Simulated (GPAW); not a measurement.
# Near-edge structure at the In K edge of CaIn (Pm-3m)

What does one-electron theory with a core hole give for the In K edge of CaIn (Pm-3m)?

Calculated with GPAW 26.7.0; X-ray absorption from dipole matrix elements to empty bands, plane-wave PAW LDA.

## Step 1: Set-up

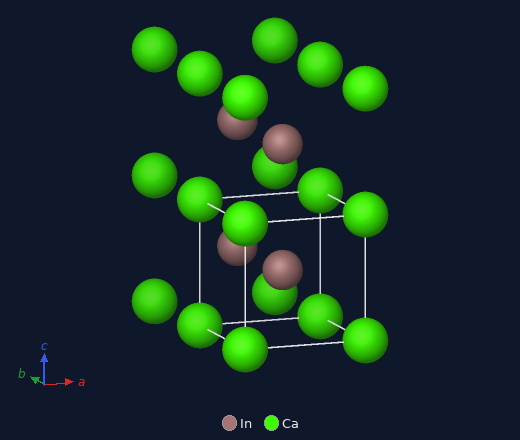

Start, viewed slightly off an axis; indium brown, calcium green. 1×2×2 cells are drawn. Some periodic images of atoms are drawn too.

Structure file:

```xyz
2
Lattice="3.8434 0.0000 0.0000 0.0000 3.8434 0.0000 0.0000 0.0000 3.8434" Properties=species:S:1:pos:R:3 pbc="T T T"
In    1.9217    1.9217    1.9217
Ca    0.0000    0.0000    0.0000
```

## Step 2: The field without a hole

A plain self-consistent run shows whether there is a gap, which decides the set-up of the core-hole run.

scf.py reads:

```python
import numpy as np
from ase import Atoms
from ase.parallel import parprint, paropen
from gpaw import GPAW, PW, FermiDirac, Mixer, MixerDif, setup_paths
from gpaw.test import gen
setup_paths.insert(0, '.')
gen('In', name='nch1s', xcname='LDA', corehole=(1, 0, 0), write_xml=True)
from gpaw.mpi import world
world.barrier()

atoms = Atoms('InCa',
    cell=[[3.84336532, 0, 0],
     [0, 3.84336532, 0],
     [0, 0, 3.84336532]],
    scaled_positions=[[0.5, 0.5, 0.5],
     [0, 0, 0]],
    pbc=True)
atoms.calc = calc = GPAW(legacy_gpaw=True, mode=PW(430, force_complex_dtype=True), xc='LDA', setups={0: 'nch1s'},
    kpts={'size': (7, 7, 7), 'gamma': True}, occupations=FermiDirac(0.05),
    charge=0, mixer=Mixer(0.1, 5, 50), maxiter=150,
    convergence={'density': 0.0001, 'eigenstates': 1e-6}, txt='scf.txt')
energy = atoms.get_potential_energy() + calc.get_reference_energy()
ef = calc.get_fermi_level()
out = dict(energy=energy, fermi=ef, forces=atoms.get_forces().tolist())
parprint(f'all-electron energy {energy:.4f} eV, Fermi level {ef:.4f} eV')
ev = np.array([[calc.get_eigenvalues(k, s) for k in range(len(calc.get_ibz_k_points()))] for s in range(calc.get_number_of_spins())])
out['homo'], out['lumo'], out['counts'] = ev[ev < ef].max(), ev[ev > ef].min(), sorted(set((ev < ef).sum((0, 2)).tolist()))
out['filled'] = (ev[:, 0] < ef).sum(1).tolist()
import json
with paropen('out.json', 'w') as f:
    json.dump(out, f)
```

Command:

```sh
> OMP_NUM_THREADS=1 mpirun -n 4 gpaw python scf.py
```

Numbers of over 12 decimals in the logs are rounded to 6 here.

The program printed:

```text
Input parameters:
  convergence: {density: 0.0001,
                eigenstates: 1e-06}
  kpts: {gamma: True,
         size: (7, 7, 7)}
  maxiter: 150
  mixer: {backend: pulay,
          beta: 0.1,
          method: separate,
          nmaxold: 5,
          weight: 50}
  mode: {ecut: 430.0,
         force_complex_dtype: True,
         name: pw}
  occupations: {fixmagmom: False,
                name: fermi-dirac,
                width: 0.05}
  setups: {0: nch1s}

Initialize ...

[... PAW data sets ...]

Reference energy: -178300.703276  # eV

Spin-paired calculation

[... convergence settings ...]
Symmetries present (total): 48
  [... symmetry matrices ...]

343 k-points: 7 x 7 x 7 Monkhorst-Pack grid
20 k-points in the irreducible part of the Brillouin zone
       k-points in crystal coordinates                weights
   0:     0.00000000    0.00000000    0.00000000          1/343
   1:     0.14285714    0.00000000    0.00000000          6/343
   2:     0.14285714    0.14285714    0.00000000         12/343
   3:     0.14285714    0.14285714    0.14285714          8/343
   4:     0.28571429    0.00000000    0.00000000          6/343
   5:     0.28571429    0.14285714    0.00000000         24/343
   6:     0.28571429    0.14285714    0.14285714         24/343
   7:     0.28571429    0.28571429    0.00000000         12/343
   8:     0.28571429    0.28571429    0.14285714         24/343
   9:     0.28571429    0.28571429    0.28571429          8/343
          ...
  19:     0.42857143    0.42857143    0.42857143          8/343

Wave functions: Plane wave expansion
  Cutoff energy: 430.000 eV
  Number of coefficients (min, max): 1127, 1189
  Pulay-stress correction: 0.000000 eV/Ang^3 (de/decut=0.000000)
  Using FFTW library
  Wavefunction extrapolation:
    Improved wavefunction reuse through dual PAW basis

Occupation numbers: Fermi-Dirac:
  width: 0.0500  # eV

Eigensolver
   Davidson(niter=2)

Densities:
  Coarse grid: 20*20*20 grid
  Fine grid: 40*40*40 grid
  Total Charge: 0.000000

Density mixing:
  Method: separate
  Backend: pulay
  Linear mixing parameter: 0.1
  old densities: 5
  Width of damping distribution: 1.1
  Damping of long wavelength oscillations: 50

[... Hamiltonian set-up ...]
Number of atoms: 2
Number of atomic orbitals: 14
Number of bands in calculation: 14
Number of valence electrons: 23
Bands to converge: occupied

... initialized

Initializing position-dependent things.

Density initialized from atomic densities
Creating initial wave functions:
  14 bands from LCAO basis set

Positions:
   0 In     1.921683    1.921683    1.921683    ( 0.0000,  0.0000,  0.0000)
   1 Ca     0.000000    0.000000    0.000000    ( 0.0000,  0.0000,  0.0000)

Unit cell:
           periodic     x           y           z      points  spacing
  1. axis:    yes    3.843365    0.000000    0.000000    20     0.1922
  2. axis:    yes    0.000000    3.843365    0.000000    20     0.1922
  3. axis:    yes    0.000000    0.000000    3.843365    20     0.1922

  Lengths:   3.843365   3.843365   3.843365
  Angles:   90.000000  90.000000  90.000000

Effective grid spacing dv^(1/3) = 0.1922

iter:   1    -6.584863
iter:   2    -6.793950   -0.86  -1.46
iter:   3    -6.808996   -1.60  -1.55
iter:   4    -6.790889   -2.25  -1.66
iter:   5    -6.798784   -2.44  -1.88
iter:   6    -6.789731c  -3.23  -2.62
iter:   7    -6.789263c  -4.34  -2.78
iter:   8    -6.789117c  -4.28  -2.99
iter:   9    -6.789134c  -5.11  -3.46
iter:  10    -6.789115c  -6.04c -3.66
iter:  11    -6.789117c  -5.68  -3.78
iter:  12    -6.789113c  -7.11c -4.20c

Converged after 12 iterations.

Dipole moment: (-0.000000, 0.000000, 0.000000) |e|*Ang

Energy contributions relative to reference atoms: (reference = -178300.703276)

Kinetic:         +7.304253
Potential:       -3.929707
External:        +0.000000
XC:              -9.862648
Entropy (-ST):   -0.011906
Local:           -0.295058
SIC:             +0.000000
--------------------------
Free energy:     -6.795066
Extrapolated:    -6.789113

Showing only first 2 kpts
 Kpt  Band  Eigenvalues  Occupancy
  0     9     -1.86541    2.00000
  0    10      8.48026    0.00000
  0    11      8.48026    0.00000
  0    12      8.48026    0.00000

  1     9     -1.64784    2.00000
  1    10      5.89170    0.00006
  1    11      8.07841    0.00000
  1    12      8.07841    0.00000

Fermi level: 5.36793

No gap
No difference between direct/indirect transitions

Forces in eV/Ang:
  0 In    0.00000    0.00000    0.00000
  1 Ca   -0.00000   -0.00000   -0.00000
Scalar-relativistic atomic LDA calculation for In (Indium, Z=49)
Core hole in 1s state (1s occupation: 2.0)
750 radial gridpoints.
|------------------------------------------------|
|------------------------------------------------|
[... the atom generator's iteration count ...]

Energy contributions:
-------------------------
Kinetic:    +6115.706985
XC:          -154.227029
Potential: -11835.281838
-------------------------
Total:      -5873.801881

state      eigenvalue         ekin         rmax
-----------------------------------------------
1s^2.0 : -1017.581163  1293.631098        0.019
2s^2.0 :  -152.446255   268.061049        0.109
2p^6.0 :  -137.031768   255.000706        0.087
3s^2.0 :   -28.909165    75.654698        0.316
3p^6.0 :   -23.842856    70.276235        0.309
3d^10.0:   -15.913640    63.755979        0.258
4s^2.0 :    -4.386138    20.023956        0.769
4p^6.0 :    -2.868927    16.821852        0.815
4d^10.0:    -0.688051    10.519707        0.931
5s^2.0 :    -0.311406     2.273089        2.145
5p^1.0 :    -0.099218     1.069591        2.831
-----------------------------------------------
(units: Bohr and Hartree)

Generating PAW setup
Kinetic energy of the core from tauc = 6169.397021903887
Cutoffs:
rc(s)=2.240
rc(p)=2.350
rc(d)=2.170
rc(vbar)=2.230
rc(comp)=2.150
rc(nct)=2.350

Kinetic energy of the core states: 6004.894149
Charge: 0.0
Core electrons: 36.0
Valence electrons: 13.0
Pseudo-core charge: 0.566428
Shape function alpha=2.163
Pseudo-electron charge 6.831912
state    eigenvalue         norm
--------------------------------
5s(2) :    -0.311406     1.087807
*s    :     0.688594
5p(1) :    -0.099218     1.008179
*p    :     0.900782
4d(10):    -0.688051     0.308169
*d    :     0.311949
--------------------------------

Diagonalizing with gridspacing h=0.050

state   all-electron     PAW
-------------------------------
5s:      -0.311406    -0.312130
5p:      -0.099218    -0.099945
4d:      -0.688051    -0.689005
*f:                    0.063553
-------------------------------
all-electron energy -178307.4924 eV, Fermi level 5.3679 eV
```

Run time: 5.1 s. Hardware: 4 MPI ranks of Intel Xeon Platinum 8375C at 2.90GHz (Ice Lake), shared host; peak memory 0.17 GiB; 19 s of CPU time.

The mesh shows no gap, so the system is treated as a metal and the core electron is put at the Fermi level (neutral cell).

## Step 3: Spectrum without a core hole, In atom 1

Without a hole the spectrum is the empty density of states of the right symmetry on the absorber, weighted by matrix elements. It needs only the small cell and serves as the baseline. The data set with a hole of occupation 0 only carries the core orbital.

The absorber has 8 Ca at 3.33 Å and 6 In at 3.84 Å (cube and octahedron, as in bcc, site symmetry m-3m).

xas.py reads:

```python
import numpy as np
from ase import Atoms
from ase.parallel import parprint, paropen
from gpaw import GPAW, PW, FermiDirac, Mixer, MixerDif, setup_paths
from gpaw.test import gen
setup_paths.insert(0, '.')
gen('In', name='nch1s', xcname='LDA', corehole=(1, 0, 0), write_xml=True)
from gpaw.mpi import world
world.barrier()

atoms = Atoms('InCa',
    cell=[[3.84336532, 0, 0],
     [0, 3.84336532, 0],
     [0, 0, 3.84336532]],
    scaled_positions=[[0.5, 0.5, 0.5],
     [0, 0, 0]],
    pbc=True)
atoms.calc = calc = GPAW(legacy_gpaw=True, mode=PW(430, force_complex_dtype=True), xc='LDA', setups={0: 'nch1s'},
    kpts={'size': (9, 9, 9), 'gamma': True}, occupations=FermiDirac(0.1),
    charge=0, mixer=Mixer(0.1, 5, 50), maxiter=150,
    convergence={'density': 0.0001, 'eigenstates': 1e-6}, txt='scf.txt')
energy = atoms.get_potential_energy() + calc.get_reference_energy()
ef = calc.get_fermi_level()
out = dict(energy=energy, fermi=ef, forces=atoms.get_forces().tolist())
parprint(f'all-electron energy {energy:.4f} eV, Fermi level {ef:.4f} eV')
ev = np.array([[calc.get_eigenvalues(k, s) for k in range(len(calc.get_ibz_k_points()))] for s in range(calc.get_number_of_spins())])
out['homo'], out['lumo'], out['counts'] = ev[ev < ef].max(), ev[ev > ef].min(), sorted(set((ev < ef).sum((0, 2)).tolist()))
out['filled'] = (ev[:, 0] < ef).sum(1).tolist()

from ase.units import Ha
from gpaw.xas import dipole_matrix_elements
nb = int(calc.get_number_of_electrons() / 2) + 37
top = nb
nscf = calc.fixed_density(kpts={'size': (7, 7, 7), 'gamma': True},
    convergence={'eigenstates': 1.0}, txt='nscf.txt')
nscf.diagonalize_full_hamiltonian(nbands=nb)
cell = atoms.cell.array
ops = [cell.T @ U.T @ np.linalg.inv(cell.T) for U in nscf.wfs.kd.symmetry.op_scc]
E = np.arange(-25, 34, 0.1)
fwhm = np.interp(E, [4, 25], [7.91, 7.91])
Y, X, zero, highest = 0, 0, 1e9, 1e9
for spin in range(nscf.get_number_of_spins()):
    wfs = nscf.wfs
    mine = wfs.bd.get_slice()  # this rank's bands
    A = dipole_matrix_elements(wfs.setups[0])
    eps = np.zeros((wfs.kd.nibzkpts, nb))
    d = np.zeros((3, A.shape[1], wfs.kd.nibzkpts, nb), complex)
    for kpt in wfs.kpt_u:
        if kpt.s == spin and 0 in kpt.P_ani:
            eps[kpt.k, mine] = kpt.eps_n * Ha
            d[:, :, kpt.k, mine] = (kpt.weight * wfs.nspins / 2) ** 0.5 * np.inner(A, kpt.P_ani[0])
    world.sum(eps)
    world.sum(d)
    T = np.einsum('amkn,bmkn->abkn', d, d.conj()).real
    T = sum(np.einsum('ai,ijkn,bj->abkn', R, T, R) for R in ops) / len(ops)
    empty = eps > ef
    zero, highest = min(zero, eps[empty].min()), min(highest, eps[:, top - 1].min())
    lines = [(eps, T, empty)] if spin == 0 else lines + [(eps, T, empty)]
for eps, T, empty in lines:
    f = np.einsum('aakn->akn', T).reshape(3, -1)
    x = eps.ravel() - zero
    w = np.interp(x, E, fwhm) / 2.35482
    g = np.exp(-0.5 * ((E[:, None] - x) / w) ** 2) / (w * (2 * np.pi) ** 0.5)
    Y = Y + (f * empty.ravel()) @ g.T
    X = X + (f * ~empty.ravel()) @ g.T
out.update(E=E.round(2).tolist(), xas=Y.tolist(), xes=X.tolist(), zero=zero, valid=highest - zero, nk=len(eps), nb=nb)
for i in range(0, len(E), 10):
    parprint(f'{E[i]:7.2f}', *(f'{v:10.3e}' for v in Y[:, i]))
import json
with paropen('out.json', 'w') as f:
    json.dump(out, f)
```

Command:

```sh
> OMP_NUM_THREADS=1 mpirun -n 4 gpaw python xas.py
```

The program printed:

```text
Input parameters:
  convergence: {density: 0.0001,
                eigenstates: 1e-06}
  kpts: {gamma: True,
         size: (9, 9, 9)}
  maxiter: 150
  mixer: {backend: pulay,
          beta: 0.1,
          method: separate,
          nmaxold: 5,
          weight: 50}
  mode: {ecut: 430.0,
         force_complex_dtype: True,
         name: pw}
  occupations: {fixmagmom: False,
                name: fermi-dirac,
[...]
*d    :     0.311949
--------------------------------

Diagonalizing with gridspacing h=0.050

state   all-electron     PAW
-------------------------------
5s:      -0.311406    -0.312130
5p:      -0.099218    -0.099945
4d:      -0.688051    -0.689005
*f:                    0.063553
-------------------------------
all-electron energy -178307.4636 eV, Fermi level 5.5698 eV
[...]
32.00  1.343e-08  1.343e-08  1.343e-08
  33.00  1.132e-08  1.132e-08  1.132e-08
[key lines of the parts left out:]
Converged after 12 iterations.
Dipole moment: (0.000000, 0.000000, -0.000000) |e|*Ang
Free energy:     -6.778236
Fermi level: 5.56981
```

Wall time 19 s (4 MPI ranks); peak memory 0.33 GiB; 75 s of CPU time.

The In K spectrum, In atom 1, no core hole (energy from the lowest empty level; intensity scaled to a mean of 1 over the first 20 eV):

```tsv
E (eV)	intensity
-2.0	0.30
-0.5	0.46
1.0	0.65
2.5	0.82
4.0	0.96
5.5	1.07
7.0	1.14
8.5	1.15
10.0	1.12
11.5	1.08
13.0	1.04
14.5	1.02
16.0	1.01
17.5	1.01
19.0	0.99
20.5	0.97
22.0	0.96
23.5	0.97
25.0	0.99
26.5	1.02
28.0	1.02
29.5	0.96
```

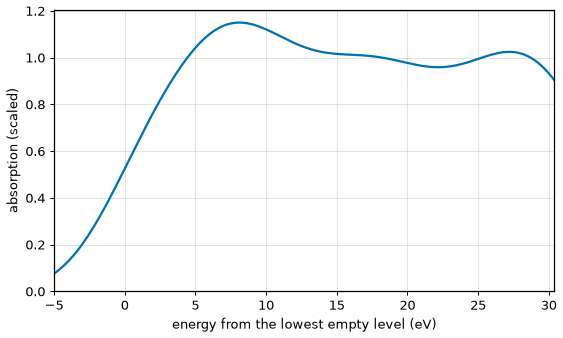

The In K edge, In atom 1, no core hole: main maxima at 8.2 eV.

Main maxima below 27 eV (height): 8.2 eV (1.15). A K edge sees empty p states on the absorber.

The same matrix elements for filled bands give the In K emission of In atom 1 (ground-state approximation; energy from the lowest empty level, largest value 1):

```tsv
E (eV)	emission
-24.0	0.00
-22.5	0.00
-21.0	0.00
-19.5	0.00
-18.0	0.00
-16.5	0.00
-15.0	0.00
-13.5	0.00
-12.0	0.02
-10.5	0.04
-9.0	0.11
-7.5	0.24
-6.0	0.44
-4.5	0.69
-3.0	0.91
-1.5	1.00
0.0	0.91
1.5	0.69
3.0	0.43
```

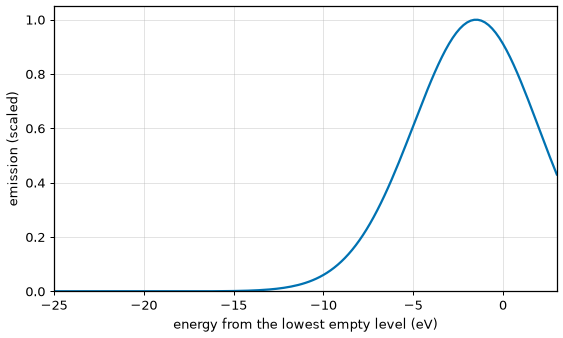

X-ray emission from the filled bands.

Emission maxima: -1.4 eV (1.00).

## Step 4: Reference energy of the supercell

The photon energy needs a difference of total energies, so the cell and mesh of the coming hole run are first run without a hole.

scf.py, as its differences from that of step 2:

```diff
@@ -10,11 +10,13 @@
 
-atoms = Atoms('InCa',
-    cell=[[3.84336532, 0, 0],
-     [0, 3.84336532, 0],
-     [0, 0, 3.84336532]],
-    scaled_positions=[[0.5, 0.5, 0.5],
-     [0, 0, 0]],
+atoms = Atoms('In2Ca2',
+    cell=[[3.84336532, 0, 3.84336532],
+     [0, 3.84336532, 3.84336532],
+     [-3.84336532, -3.84336532, 0]],
+    scaled_positions=[[0.25, 0.25, 0.75],
+     [0.75, 0.75, 0.25],
+     [0, 0, 0],
+     [0.5, 0.5, 0.5]],
     pbc=True)
 atoms.calc = calc = GPAW(legacy_gpaw=True, mode=PW(430, force_complex_dtype=True), xc='LDA', setups={0: 'nch1s'},
-    kpts={'size': (7, 7, 7), 'gamma': True}, occupations=FermiDirac(0.05),
+    kpts={'size': (6, 6, 6), 'gamma': True}, occupations=FermiDirac(0.1),
     charge=0, mixer=Mixer(0.1, 5, 50), maxiter=150,
```

Command:

```sh
> OMP_NUM_THREADS=1 mpirun -n 4 gpaw python scf.py
```

The program printed:

```text
Input parameters:
  convergence: {density: 0.0001,
                eigenstates: 1e-06}
  kpts: {gamma: True,
         size: (6, 6, 6)}
  maxiter: 150
  mixer: {backend: pulay,
          beta: 0.1,
          method: separate,
          nmaxold: 5,
          weight: 50}
  mode: {ecut: 430.0,
         force_complex_dtype: True,
         name: pw}
  occupations: {fixmagmom: False,
                name: fermi-dirac,
[...]
*s    :     0.688594
5p(1) :    -0.099218     1.008179
*p    :     0.900782
4d(10):    -0.688051     0.308169
*d    :     0.311949
--------------------------------

Diagonalizing with gridspacing h=0.050

state   all-electron     PAW
-------------------------------
5s:      -0.311406    -0.312130
5p:      -0.099218    -0.099945
4d:      -0.688051    -0.689005
*f:                    0.063553
-------------------------------
all-electron energy -356614.9325 eV, Fermi level 5.5688 eV
[key lines of the parts left out:]
Converged after 16 iterations.
Dipole moment: (0.000000, 0.000000, 0.000000) |e|*Ang
Free energy:    -13.560746
Fermi level: 5.56883
```

It took 9.4 s on 4 MPI ranks; peak memory 0.2 GiB.

Reference energy: -356614.932 eV with the cores included.

(Continued in part 2 of 2.)

[Banner, clock and machine lines of the logs are left out without a mark of their own.]

[Logs are printed without paths, hosts, clocks, repeated set-up lines and the standing remarks that a program may print on its own settings, such as how far it seeks lower states.]

[Hosts, paths, dates, database ids (printed as entryN), source tags and the programs' standing remarks are cut or masked in the printed files.]

[Lists of maxima count a maximum above −3 eV only where it reaches 4 % of the highest in the window and stands out from its surroundings by 2 % of it (1.5 % where it reaches 55 %); shoulders and weaker maxima are passed over, and of the rest the first, up to two pre-edge ones and the few strongest are named.]
